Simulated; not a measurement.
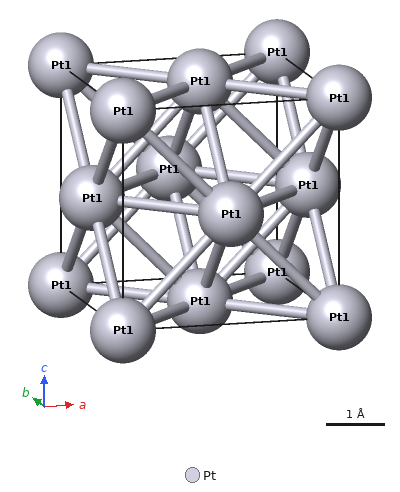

Figure 1. The structure as given in the input (ball-and-stick view of the cell 4 times as large as that of the calculation, set on its symmetry axes, seen slightly off an axis; atoms are numbered from 1 in the order of the input).

Geometry relaxation, with input and output: Pt

The run: geometry relaxation of Pt (Fm-3m, 1 atom in the cell). Method and program: DFT PBEsol, scalar-relativistic, plane waves, PAW, no spin polarisation.

The structure derives from an entry of the Crystallography Open Database. It belongs to a series of runs on one base structure; here: relaxed at 8 GPa. Figures and captions count atoms from 1; the log counts them from 0 in places.

**Output**
```
Engine: dft, x86_64-unknown-linux-gnu
Pseudopotentials: kind: paw
Pseudopotential: Pt, paw, valence charge 18, recommended cutoff 420 eV (normal), Pt.paw
Functional definition: PBEsol
  exchange = pbesol_x
  correlation = pbesol_c
Crystal: 1 atoms, lattice volume = 14.925 Å³
Basis set: ecut = 420 eV, 283 PW (Γ), exchange–correlation on 40×40×40 points (8 copies of the dense FFT grid, shifted against one another)
Bands: 13, of which v1, the nominal top of the filled ones, is band 9 counted from 1 (8 counted from 0)
Symmetry: 48 space group operations
Space group: Fm-3m (ITA 225), of the structure as read, at distance tolerance 2.5e-5 Å
k-points: 256 of 8000
Non-local potential: Pt, projectors of the file, l = 0: 3, l = 1: 2, l = 2: 2, l = 3: 1
PAW form: soft (Blöchl's): semilocal exchange-correlation on the pseudo side does not see the compensation charge
PAW frozen core: Pt, regenerated for the run's functional, and the local potential with it (the file was generated under x = pbe(κ = 0.804, μ = 0.2195149727645171), c = pbe(β = 0.06672455060314922))
PAW one-centre angular grid: Pt, 590 points (default); XC on 64 Gauss nodes
Initial density: superposition of atomic densities (neutral atoms: chi_scale 0, normalization atom), corrected by the library's trained network
Initial wavefunctions: pseudopotential atomic-orbital guess
Functional: x = pbesol(κ = 0.804, μ = 0.12345679012345678), c = pbesol(β = 0.046)
SCF iter   1: F=—  HF=-12383.880676 eV  |F-HF|=—  |Δ(HF+E_count)|=         —  Δρ=6.36e-3  dr2=4.72e-3  ethr=1.77e-3  ⟨swp⟩=5.0  Hψ=17893  notcnv=0
preconditioner: auto → none  [metal: Δε(μ)=0.013 eV  Ē_g=14.325 eV  σ=0.150 eV  W_gap=0.02  n_scr=8 (ndim 8)  ℏωp=30.4 eV  f_vac=0.000  D(μ)=1.53/eV (n_scr^D=14)  sad-step TF]
SCF iter   2: F=—  HF=-12383.879335 eV  |F-HF|=—  |Δ(HF+E_count)|=   1.34e-3  Δρ=2.99e-3  dr2=9.52e-4  ethr=2.62e-5  ⟨swp⟩=1.3  Hψ=5656  notcnv=0
SCF iter   3: F=—  HF=-12383.879130 eV  |F-HF|=—  |Δ(HF+E_count)|=   2.04e-4  Δρ=3.66e-4  dr2=8.54e-6  ethr=5.29e-6  ⟨swp⟩=2.0  Hψ=4545  notcnv=0
SCF iter   4: F=—  HF=-12383.879136 eV  |F-HF|=—  |Δ(HF+E_count)|=   6.12e-6  Δρ=7.19e-5  dr2=2.12e-7  ethr=4.75e-8  ⟨swp⟩=2.6  Hψ=5631  notcnv=0
iter 5 did not close the SCF: its close was put off for the readings that it lacked (scf_convergence_deferred on its scf_iter line)
SCF iter   5: F=-12383.879137 eV  HF=-12383.879137 eV  |F-HF|=6.76e-9  |Δ(HF+E_count)|=   1.01e-7  Δρ=8.99e-6  dr2=1.06e-8  ethr=1.18e-9  ⟨swp⟩=2.0  Hψ=5192  notcnv=0
SCF iter   6: F=-12383.879137 eV  HF=-12383.879137 eV  |F-HF|=0.00e0  |Δ(HF+E_count)|=   2.50e-9  Δρ=6.91e-7  dr2=2.65e-11  ethr=5.87e-11  ⟨swp⟩=2.0  Hψ=9990  notcnv=0
SCF 1 converged in 6 iterations: F = -12383.879137 eV  dr2 = 2.65e-11
  greatest PAW one-centre occupation: 1.000 electrons in one spin orbital (limit 2), on the Pt atom at site 0 (counted from 0), in its partial waves of l = 0
relax step   1: F+E_penalty+E_count = -12383.87913656 eV  Δ(F+E_penalty+E_count) = +0.000e0 eV  max|allowed force component| = 0.000e0 eV/Å  Δτ_max = 0.0000 Å  P = +3.007 GPa  Ω = 14.925 Å³  (6 SCF iters, dr2 threshold 1.00e-7 eV, accepted)
Crystal: 1 atoms, lattice volume = 14.236 Å³
Initial density: handed on by an earlier stage of this run
Initial wavefunctions: those handed on with the density
iter 1 solved again at ethr=6.06e-6 eV; its pass at ethr=3.10e-3 eV (dr2=1.09e-3 eV) is discarded
SCF iter   1: F=—  HF=-12383.833879 eV  |F-HF|=—  |Δ(HF+E_count)|=         —  Δρ=3.35e-3  dr2=8.06e-4  ethr=6.06e-6  ⟨swp⟩=1.0  Hψ=22986  notcnv=0
preconditioner: auto → none  [metal: Δε(μ)=0.010 eV  Ē_g=14.872 eV  σ=0.150 eV  W_gap=0.02  n_scr=8 (ndim 8)  ℏωp=31.1 eV  f_vac=0.000  D(μ)=1.44/eV (n_scr^D=14)]
SCF iter   2: F=—  HF=-12383.833766 eV  |F-HF|=—  |Δ(HF+E_count)|=   1.13e-4  Δρ=1.58e-3  dr2=1.09e-4  ethr=4.48e-6  ⟨swp⟩=2.4  Hψ=4489  notcnv=0
SCF iter   3: F=—  HF=-12383.833771 eV  |F-HF|=—  |Δ(HF+E_count)|=   5.26e-6  Δρ=4.42e-4  dr2=1.40e-5  ethr=6.05e-7  ⟨swp⟩=2.0  Hψ=5676  notcnv=0
SCF iter   4: F=—  HF=-12383.833771 eV  |F-HF|=—  |Δ(HF+E_count)|=   1.06e-7  Δρ=4.05e-5  dr2=5.89e-8  ethr=5.56e-10  ⟨swp⟩=3.4  Hψ=14217  notcnv=0
SCF iter   5: F=-12383.833771 eV  HF=-12383.833771 eV  |F-HF|=2.18e-11  |Δ(HF+E_count)|=   4.57e-8  Δρ=1.43e-6  dr2=8.35e-11  ethr=3.27e-10  ⟨swp⟩=2.2  Hψ=11564  notcnv=0
SCF 2 converged in 5 iterations: F = -12383.833771 eV  dr2 = 8.35e-11
relax step   2: F+E_penalty+E_count = -12383.83377111 eV  Δ(F+E_penalty+E_count) = +4.537e-2 eV  max|allowed force component| = 0.000e0 eV/Å  Δτ_max = 0.0000 Å  P = +19.012 GPa  Ω = 14.236 Å³  energy of the carried Pulay correction = +2.850e-4 eV  (5 SCF iters, dr2 threshold 1.00e-7 eV, rejected (line search))
Crystal: 1 atoms, lattice volume = 14.703 Å³
iter 1 solved again at ethr=1.64e-6 eV; its pass at ethr=3.10e-3 eV (dr2=2.96e-4 eV) is discarded
SCF iter   1: F=—  HF=-12383.871932 eV  |F-HF|=—  |Δ(HF+E_count)|=         —  Δρ=2.27e-3  dr2=3.77e-4  ethr=1.64e-6  ⟨swp⟩=2.0  Hψ=23524  notcnv=0
preconditioner: auto → none  [metal: Δε(μ)=0.004 eV  Ē_g=14.515 eV  σ=0.150 eV  W_gap=0.01  n_scr=8 (ndim 8)  ℏωp=30.6 eV  f_vac=0.000  D(μ)=1.50/eV (n_scr^D=14)]
SCF iter   2: F=—  HF=-12383.871888 eV  |F-HF|=—  |Δ(HF+E_count)|=   4.42e-5  Δρ=1.09e-3  dr2=5.48e-5  ethr=1.64e-6  ⟨swp⟩=2.2  Hψ=4406  notcnv=0
SCF iter   3: F=—  HF=-12383.871891 eV  |F-HF|=—  |Δ(HF+E_count)|=   3.43e-6  Δρ=3.01e-4  dr2=8.03e-6  ethr=3.04e-7  ⟨swp⟩=2.4  Hψ=5756  notcnv=0
SCF iter   4: F=—  HF=-12383.871887 eV  |F-HF|=—  |Δ(HF+E_count)|=   4.16e-6  Δρ=2.96e-5  dr2=3.06e-8  ethr=4.46e-8  ⟨swp⟩=2.4  Hψ=4505  notcnv=0
SCF iter   5: F=—  HF=-12383.871888 eV  |F-HF|=—  |Δ(HF+E_count)|=   1.62e-6  Δρ=1.59e-6  dr2=8.70e-11  ethr=1.70e-10  ⟨swp⟩=2.3  Hψ=5218  notcnv=0
SCF iter   6: F=—  HF=-12383.871888 eV  |F-HF|=—  |Δ(HF+E_count)|=  2.91e-11  Δρ=1.41e-7  dr2=1.83e-12  ethr=1.00e-12  ⟨swp⟩=2.7  Hψ=5661  notcnv=0
SCF iter   7: F=-12383.871888 eV  HF=-12383.871888 eV  |F-HF|=1.82e-12  |Δ(HF+E_count)|=  3.64e-12  Δρ=5.97e-9  dr2=2.94e-15  ethr=1.00e-12  ⟨swp⟩=4.0  Hψ=11267  notcnv=0
SCF 3 converged in 7 iterations: F = -12383.871888 eV  dr2 = 2.94e-15
relax step   3: F+E_penalty+E_count = -12383.87188842 eV  Δ(F+E_penalty+E_count) = +7.248e-3 eV  max|allowed force component| = 0.000e0 eV/Å  Δτ_max = 0.0000 Å  P = +7.668 GPa  Ω = 14.703 Å³  energy of the carried Pulay correction = +9.038e-5 eV  (7 SCF iters, accepted)
Crystal: 1 atoms, lattice volume = 14.687 Å³
iter 1 solved again at ethr=2.15e-9 eV; its pass at ethr=3.10e-3 eV (dr2=3.86e-7 eV) is discarded
SCF iter   1: F=—  HF=-12383.871133 eV  |F-HF|=—  |Δ(HF+E_count)|=         —  Δρ=7.55e-5  dr2=4.51e-7  ethr=2.15e-9  ⟨swp⟩=2.0  Hψ=21118  notcnv=0
preconditioner: auto → none  [metal: Δε(μ)=0.013 eV  Ē_g=14.528 eV  σ=0.150 eV  W_gap=0.02  n_scr=8 (ndim 8)  ℏωp=30.6 eV  f_vac=0.000  D(μ)=1.50/eV (n_scr^D=14)]
SCF iter   2: F=-12383.871133 eV  HF=-12383.871133 eV  |F-HF|=3.16e-9  |Δ(HF+E_count)|=   1.85e-7  Δρ=3.60e-5  dr2=5.98e-8  ethr=5.56e-10  ⟨swp⟩=2.5  Hψ=11403  notcnv=0
SCF 4 converged in 2 iterations: F = -12383.871133 eV  dr2 = 5.98e-8
relax step   4: F+E_penalty+E_count = -12383.87113291 eV  Δ(F+E_penalty+E_count) = +7.555e-4 eV  max|allowed force component| = 0.000e0 eV/Å  Δτ_max = 0.0000 Å  P = +8.011 GPa  Ω = 14.687 Å³  energy of the carried Pulay correction = +9.678e-5 eV  (2 SCF iters, dr2 threshold 1.00e-7 eV, accepted)
Initial wavefunctions: pseudopotential atomic-orbital guess (no wavefunctions were taken with the density)
iter 1 solved again at ethr=3.55e-8 eV; its pass at ethr=3.10e-3 eV (dr2=6.39e-6 eV) is discarded
SCF iter   1: F=—  HF=-12383.871028 eV  |F-HF|=—  |Δ(HF+E_count)|=         —  Δρ=6.40e-5  dr2=1.62e-7  ethr=3.55e-8  ⟨swp⟩=2.8  Hψ=26103  notcnv=0
SCF iter   2: F=—  HF=-12383.871029 eV  |F-HF|=—  |Δ(HF+E_count)|=   9.89e-7  Δρ=2.67e-5  dr2=2.72e-8  ethr=8.98e-10  ⟨swp⟩=2.3  Hψ=5733  notcnv=0
SCF iter   3: F=—  HF=-12383.871029 eV  |F-HF|=—  |Δ(HF+E_count)|=   5.89e-9  Δρ=6.07e-6  dr2=3.41e-9  ethr=1.51e-10  ⟨swp⟩=2.1  Hψ=5353  notcnv=0
SCF iter   4: F=—  HF=-12383.871029 eV  |F-HF|=—  |Δ(HF+E_count)|=  9.73e-10  Δρ=7.03e-7  dr2=1.41e-11  ethr=1.90e-11  ⟨swp⟩=2.3  Hψ=5301  notcnv=0
SCF iter   5: F=-12383.871029 eV  HF=-12383.871029 eV  |F-HF|=0.00e0  |Δ(HF+E_count)|=  3.27e-11  Δρ=4.88e-8  dr2=1.29e-13  ethr=1.00e-12  ⟨swp⟩=4.9  Hψ=12302  notcnv=0
SCF 5 converged in 5 iterations: F = -12383.871029 eV  dr2 = 1.29e-13
relax step   5: F+E_penalty+E_count = -12383.87102915 eV  Δ(F+E_penalty+E_count) = +1.038e-4 eV  max|allowed force component| = 0.000e0 eV/Å  Δτ_max = 0.0000 Å  P = +8.018 GPa  Ω = 14.687 Å³  stress off target by 1.85e-2 GPa  SCF on the basis re-selected at this cell (its energy is not comparable with the rows above)  (5 SCF iters)
```

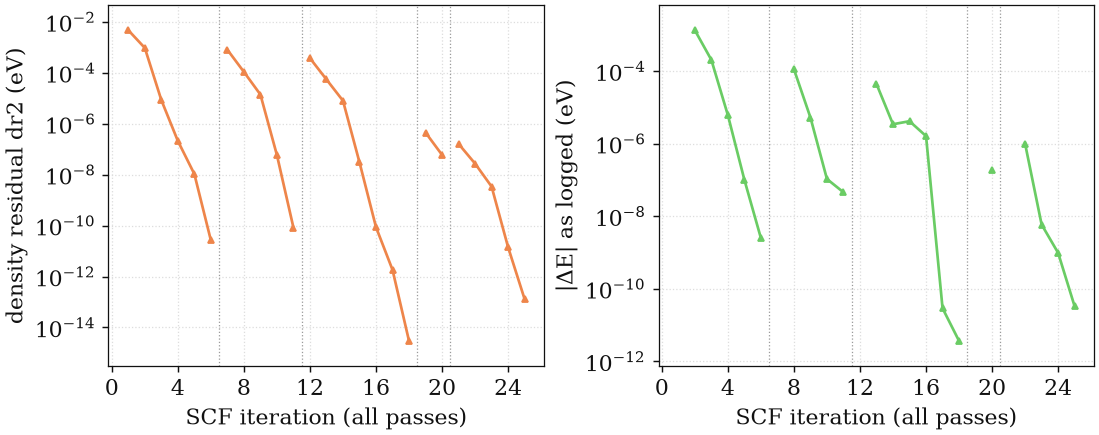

Figure 2. Convergence of the self-consistent field: density residual dr2 and size of the energy change against the SCF iteration. The dotted lines part the SCF passes of the relaxation: geometry steps, rejected trials and re-solves on a re-selected basis. The 5 passes take 2 to 7 iterations each, 25 in all.

```
basis re-selected at this cell: Δ(F+E_penalty+E_count) = +1.038e-4 eV, ΔP = +0.007 GPa vs the last step (what re-selecting the basis moved, of the pressure what is left beyond the Pulay correction that the steps carried, after the strain that the cell walked since its last selection, with what the two solves' SCF thresholds leave and, on support functions, any second-order correction that the steps lacked; it is no measure of the basis error at this ecutwfc). This SCF's stress stands 1.85e-2 GPa from its target on what of the cell is left free (relax.cell.stress_tol is 2.00e-2 GPa) and its largest allowed force component is 0.00e0 eV/Å (relax.f_tol is 1.00e-3 eV/Å): within both
SCF converged after 5 iterations
Free energy (F): -12383.871029 eV
Harris-Foulkes:  -12383.871029 eV  (|F-HF|=0.00e0)
Internal energy: -12383.765079 eV  (E = F + TS)
E sigma→0 (E₀):  -12383.818054 eV
Entropy (-TS):   -0.105950 eV (-105.950 meV/atom)
Fermi energy:    24.089531 eV
--- Per-component energies (eV) ---
  E_band       = -119.081188
  E_kinetic    = 639.107449
  E_local      = -1428.282440  (includes V_loc(G=0)·N_el)
  E_nonlocal   = 202.971623
  E_hartree    = 530.687968
  E_xc         = -260.890105
  E_vxc        = -303.140654  (∫ρ·V_xc dr)
  E_paw        = -9316.415438  (= ΣΔE_a)
  E_vpaw       = -291.113292  (= ΣTr[D̂ρ^β])
  E_aug_tail   = 0.000176  (compensation charges beyond the density's cutoff)
  E_ewald      = -2751.231295
  E_core_change = 0.286981  (= ΣΔE_core)
  E_smearing   = -0.105950  (= −TS)
  E_closure    = 0.000000  (closes the sum)
  Σ components = -12383.871029   (vs F -12383.871029, Δ=0.00e0)
--- Forces (eV/Å), atoms counted from 1 ---
  atom   1  Pt    -0.00000000     0.00000000    -0.00000000
  max |Σ_I F_I| component: 3.70e-32 eV/Å
--- Stress (GPa, compression-positive) ---
        8.018496      -0.000000       0.000000
       -0.000000       8.018496       0.000000
       -0.000000       0.000000       8.018496
  P = ⅓ Tr σ = 8.0185 GPa (80.185 kbar)
--- Band table (eV; the first three rows and the last of 256) ---
  k-point 0: bands = ["-74.5904", "-28.5231", "-28.5231", "-28.5231", "13.4572", "20.0807", "20.0807", "20.0807", "22.3584", "22.3584", "38.5504", "43.6280", "43.6280"]
  k-point 1: bands = ["-74.5894", "-28.5363", "-28.5250", "-28.5250", "13.5614", "20.0322", "20.1232", "20.1232", "22.3335", "22.3335", "38.7154", "43.0723", "43.7887"]
  k-point 2: bands = ["-74.5867", "-28.5745", "-28.5304", "-28.5304", "13.8663", "19.9038", "20.2379", "20.2379", "22.2758", "22.2758", "39.1755", "41.8639", "44.2592"]
  k-point 255: bands = ["-74.5398", "-28.8716", "-28.8716", "-28.7246", "18.1070", "19.2734", "19.2734", "21.9462", "24.5954", "31.3230", "32.4346", "32.4346", "36.3030"]
--- Relaxed structure (4 steps of the walk, 3 accepted, 1 SCFs on fresh bases) ---
  F+E_penalty+E_count = -12383.87102915 eV   max|allowed force component| = 0.000e0 eV/Å   (the final SCF, on the basis selected at the relaxed cell)
  cell:  # Å, volume = 14.6872 Å³
    - [-5.095372032895589e-35, 1.943730239445129, 1.943730239445129]
    - [1.943730239445129, -4.967987732073199e-34, 1.943730239445129]
    - [1.943730239445129, 1.943730239445129, -2.165533113980626e-34]
  atoms:
    - { symbol: Pt, position: [0.0, 0.0, 0.0] }
```

**Trajectory as extended XYZ (Å, eV, eV/Å), 5 frames, from step=1 to step=5**
```
1
Lattice="0.0000 1.9541 1.9541 1.9541 0.0000 1.9541 1.9541 1.9541 0.0000" Properties=species:S:1:pos:R:3:forces:R:3 step=1 energy=-12383.87914 pressure_GPa=3.01
Pt    0.0000    0.0000    0.0000    0.0000   0.0000   0.0000
1
Lattice="0.0000 1.9236 1.9236 1.9236 0.0000 1.9236 1.9236 1.9236 0.0000" Properties=species:S:1:pos:R:3:forces:R:3 step=2 energy=-12383.83377 pressure_GPa=19.01 accepted=F
Pt    0.0000    0.0000    0.0000    0.0000   0.0000   0.0000
1
Lattice="0.0000 1.9444 1.9444 1.9444 0.0000 1.9444 1.9444 1.9444 0.0000" Properties=species:S:1:pos:R:3:forces:R:3 step=3 energy=-12383.87189 pressure_GPa=7.67
Pt    0.0000    0.0000    0.0000    0.0000   0.0000   0.0000
1
Lattice="0.0000 1.9437 1.9437 1.9437 0.0000 1.9437 1.9437 1.9437 0.0000" Properties=species:S:1:pos:R:3:forces:R:3 step=4 energy=-12383.87113 pressure_GPa=8.01
Pt    0.0000    0.0000    0.0000    0.0000   0.0000   0.0000
1
Lattice="0.0000 1.9437 1.9437 1.9437 0.0000 1.9437 1.9437 1.9437 0.0000" Properties=species:S:1:pos:R:3:forces:R:3 step=5 energy=-12383.87103 pressure_GPa=8.02
Pt    0.0000    0.0000    0.0000    0.0000   0.0000   0.0000
```

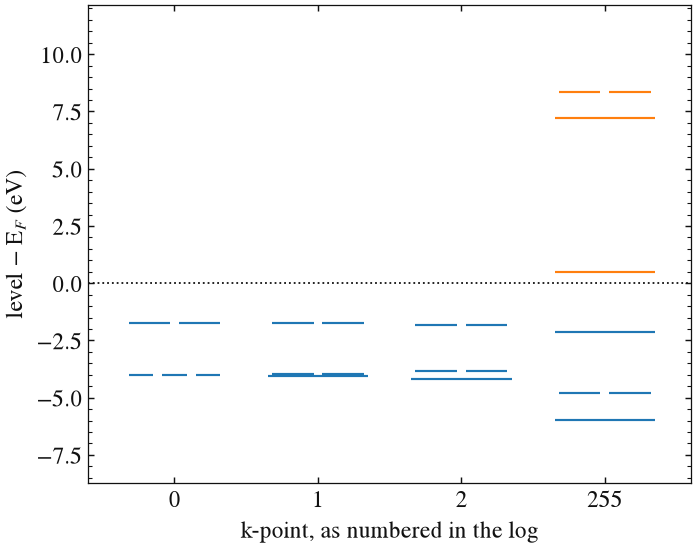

Figure 3. Kohn–Sham levels near the Fermi level (dotted) at the few k-points that the log prints; levels within 0.02 eV of each other stand side by side. The system is metallic on the full mesh.

This output came from the following input.

**Input file**
```yaml
crystal:
  lattice:
    - [0.0, 1.9541458923, 1.9541458923]
    - [1.9541458923, 0.0, 1.9541458923]
    - [1.9541458923, 1.9541458923, 0.0]
  atoms:
    - { symbol: Pt, position: [0.0, 0.0, 0.0] }
basis:
  ecutwfc: 420
kpoints:
  mp_grid: { grid: [20, 20, 20] }
hamiltonian:
  xc: pbesol
scf:
  occupations: { method: fermi_dirac, width: 0.15 }
output:
  forces: true
  stress: true
  eigenvalues: true
relax:
  adjacent_minimum: "off"
  f_tol: 0.001
  max_steps: 60
  cell: { stress_tol: 0.02, p_target: 8.0 }
```

Run as:
```bash
dft run input.yaml --threads 1 --pin off --max-ram 3072MiB --backend cpu --events-out ev --progress --plain --runs-dir out
```

**Summary**

| quantity | value |
| --- | --- |
| outcome | converged |
| space group (tolerance 0.01 Å) | Fm-3m (225) |
| electrons treated | 18 |
| free energy | −12383.8710 eV |
| Fermi energy | 24.090 eV |
| gap on the k-point mesh | none (metallic) |
| pressure | 8.02 GPa |
| final volume | 14.69 Å³ |
| largest force (length of the vector) at the end | under 0.001 eV/Å |
| final cell | a = 2.749 Å, b = 2.749 Å, c = 2.749 Å, α = 60.00°, β = 60.00°, γ = 60.00° |
| hardware | 1 thread of Intel Xeon (Sapphire Rapids), 32 GiB of memory available, shared host |
| wall time | 11 s |
| peak memory | 0.4 GiB |

Results for this metal are sensitive to the k-point mesh. Spin–orbit coupling is left out, which matters for Pt. The cell was relaxed to the target pressure of the input; what is minimised is then the enthalpy E + pV.
